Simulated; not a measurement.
## STM study: SrBi3(100) (Pm-3m bulk, the cell from a database of computed structures, not from a measurement, 5 atomic planes (those closer than 0.6 Å count as one), 10 Å, SrBi-terminated, slab composition Sr3Bi7)

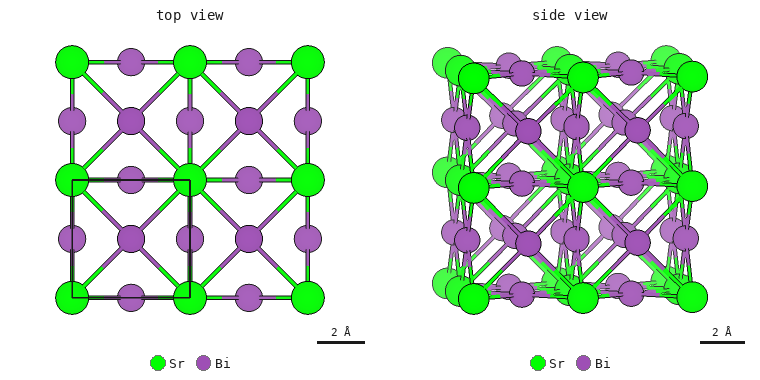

The relaxed structure from above and from the side.

Method: DFT PBE, scalar-relativistic, plane waves, PAW. Cutoff 420 eV, 12 × 12 k-points, Gaussian smearing 0.1 eV, dipole correction. The slab is a cut without reconstruction beyond its cell, at the source's lattice constants, with its lower half held fixed and the rest relaxed. No spin polarisation. Spin–orbit coupling is left out; with Bi it can shift levels and gaps. The run warns that the functional's potential is rough in the thin density of the vacuum, where the tip is; weak contrasts and barriers may feel it.

The STM signal is simulated in the Tersoff–Hamann approximation. Bias windows are sharp sums over the levels of the k mesh.

The calculation's input:

```yaml
crystal:
  lattice:
    - [5.05221907, 0.0, 0.0]
    - [0.0, 5.05221907, 0.0]
    - [0.0, 0.0, 27.1044381083]
  atoms:
    - { symbol: Sr, position: [0.0, 0.0, 0.3136017786] }
    - { symbol: Bi, position: [0.5, 0.5, 0.3136017786] }
    - { symbol: Bi, position: [0.5, 0.0, 0.4068008893] }
    - { symbol: Bi, position: [0.0, 0.5, 0.4068008893] }
    - { symbol: Sr, position: [0.0, 0.0, 0.5021828964] }
    - { symbol: Bi, position: [0.5, 0.5, 0.5021829029] }
    - { symbol: Bi, position: [0.5, 0.0, 0.5977250089] }
    - { symbol: Bi, position: [0.0, 0.5, 0.5977250089] }
    - { symbol: Sr, position: [0.0, 0.0, 0.6881881169] }
    - { symbol: Bi, position: [0.5, 0.5, 0.6892996914] }
basis:
  ecutwfc: 420
  fft_grid_basis: typed
kpoints:
  mp_grid: { grid: [12, 12, 1] }
hamiltonian:
  xc: pbe
scf:
  occupations: { method: gaussian, width: 0.1 }
output:
  forces: true
  eigenvalues: true
  band_densities:
    - { e_range: [-2.0, -1.0] }
    - { e_range: [-1.0, -0.5] }
    - { e_range: [-0.5, -0.25] }
    - { e_range: [-0.25, 0.0] }
    - { e_range: [0.0, 0.25] }
    - { e_range: [0.25, 0.5] }
    - { e_range: [0.5, 1.0] }
    - { e_range: [1.0, 1.5] }
  band_residual_tolerance: 1.0e-05
  write_potential: true
  elf: true
  write_density: true
  volumetric_format: npy
efield:
  axis: 3
  dipole_correction: true
  ramp_width: 0.04
checkpoint:
  read: start.run
  write: ck
  compress: false
  write_wavefunctions: false
  write_every: 100000
```

Command:

```sh
dft run input.yaml --threads 2 --pin off --max-ram 4423MiB --backend cpu --events-out ev --progress --plain --runs-dir out
```

Cost without the relaxation before it: 3.6 min on 2 threads of Arm Neoverse V1, on a shared host, peak memory 1.7 GiB.

Part 1: One image

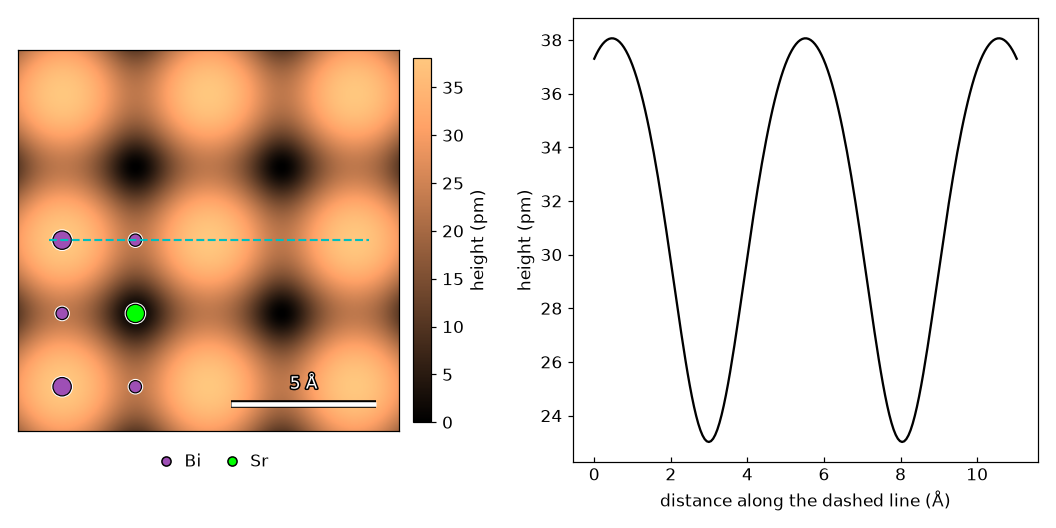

Constant-current image at a set point of 2.8 × 10⁻⁴ e/Å³ of this surface, sample bias −1.00 V. The atoms seen from above are drawn over one corner (deeper ones smaller). The right panel is the profile along the dashed line.

Question: What lies under the maxima and minima of this image?

Answer: The brightest spots lie over the top Bi atoms; the darkest points are over the top Sr atoms. The corrugation is 38 pm at a mean tip height of 3.5 Å.

Part 2: Approach curves

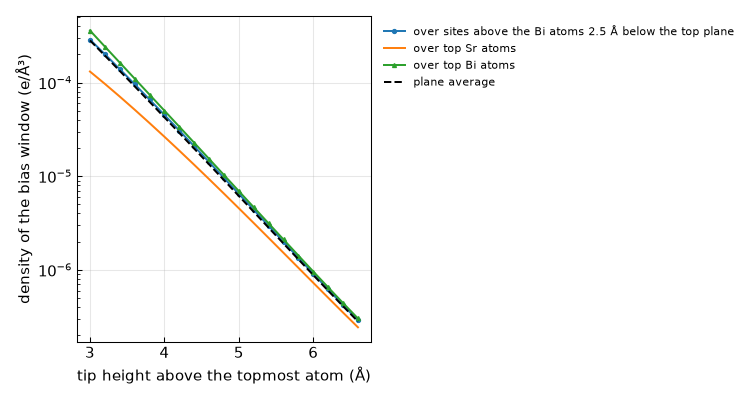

Approach curves over this surface at a sample bias of −0.25 V.

Question: Estimate the decay constant and the apparent barrier, and compare with the vacuum level, which the run puts 3.09 eV above zero bias.

Answer: Near 4 Å the plane average falls as exp(−1.92 z/Å), a factor of 6.8 per ångström, which gives an apparent barrier of 3.5 eV (0.952 eV Å² times the slope squared). The apparent barrier is above 3.09 eV.

Part 3: States by depth

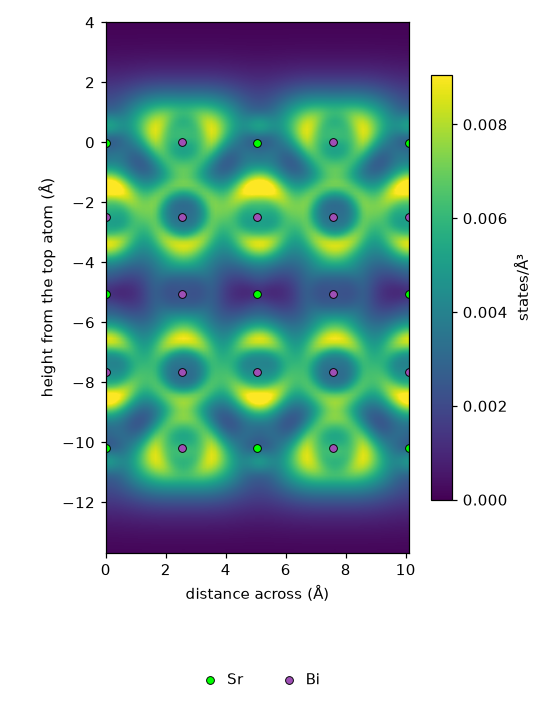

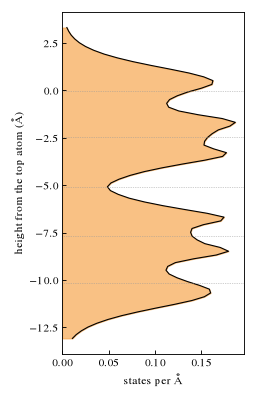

Density of all states between 0.00 and +0.25 eV (zero: the Fermi level) of this surface: side view, averaged along the second cell vector, and the full density summed over planes, the part near the nuclei included (dotted lines mark the atomic planes).

The first picture shows the smooth PAW orbitals' density alone; the shares below count all of it.

Question: Where in the slab do these states sit?

Answer: The window holds 1.9 states per cell. Shares by plane (space cut midway between planes), top to bottom: SrBi 22 %, Bi (2 atoms) 23 %, SrBi 11 %, Bi (2 atoms) 21 %, SrBi 23 %; the outer planes' shares include the vacuum, and density in a gap between layers is shared out between the planes on either side.

Part 4: Bias series

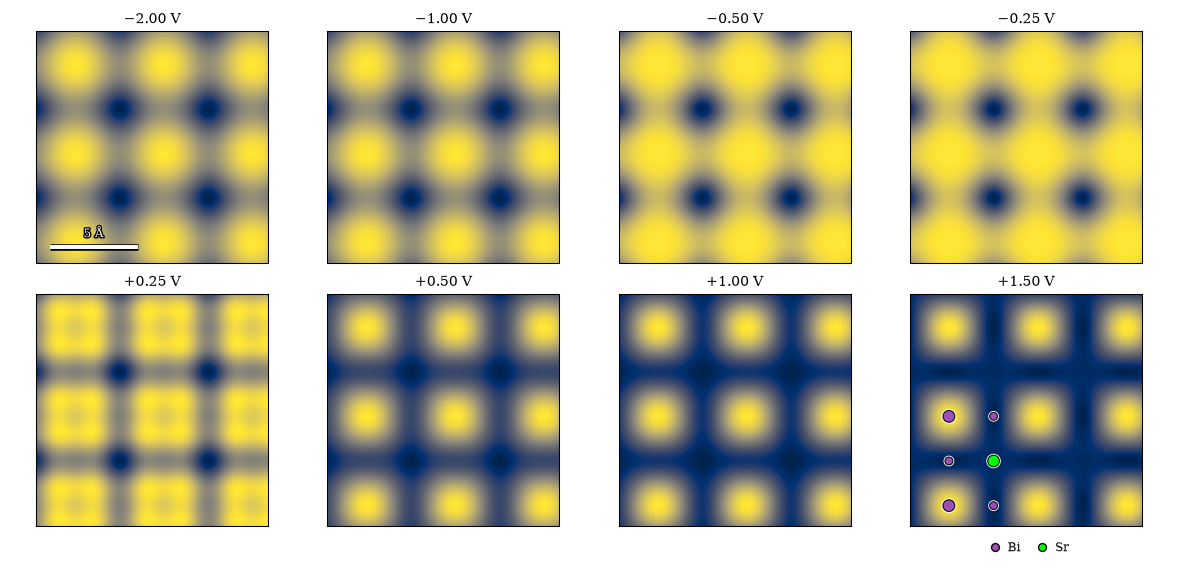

Constant-current images of this surface at 8 sample biases, each on its own colour scale; the last has the atoms seen from above drawn over one corner (deeper ones smaller).

Question: How do the images change with bias?

Answer:
| bias | set point (e/Å³) | corrugation | brightest over |
| --- | --- | --- | --- |
| −2.00 V | 4.2 × 10⁻⁴ | 47 pm | top Bi atoms |
| −1.00 V | 2.8 × 10⁻⁴ | 38 pm | top Bi atoms |
| −0.50 V | 1.7 × 10⁻⁴ | 41 pm | top Bi atoms |
| −0.25 V | 1.1 × 10⁻⁴ | 48 pm | top Bi atoms |
| +0.25 V | 1.5 × 10⁻⁴ | 7 pm | points 1.1 Å to the side of the top Bi atoms |
| +0.50 V | 4.0 × 10⁻⁴ | 27 pm | top Bi atoms |
| +1.00 V | 9.2 × 10⁻⁴ | 31 pm | top Bi atoms |
| +1.50 V | 1.4 × 10⁻³ | 23 pm | top Bi atoms |

The slab has states at the Fermi level, so this model gives a current down to small biases. Its work function (top face) is 3.09 eV.

The weakest contrasts here depend on the k mesh and on the tip.
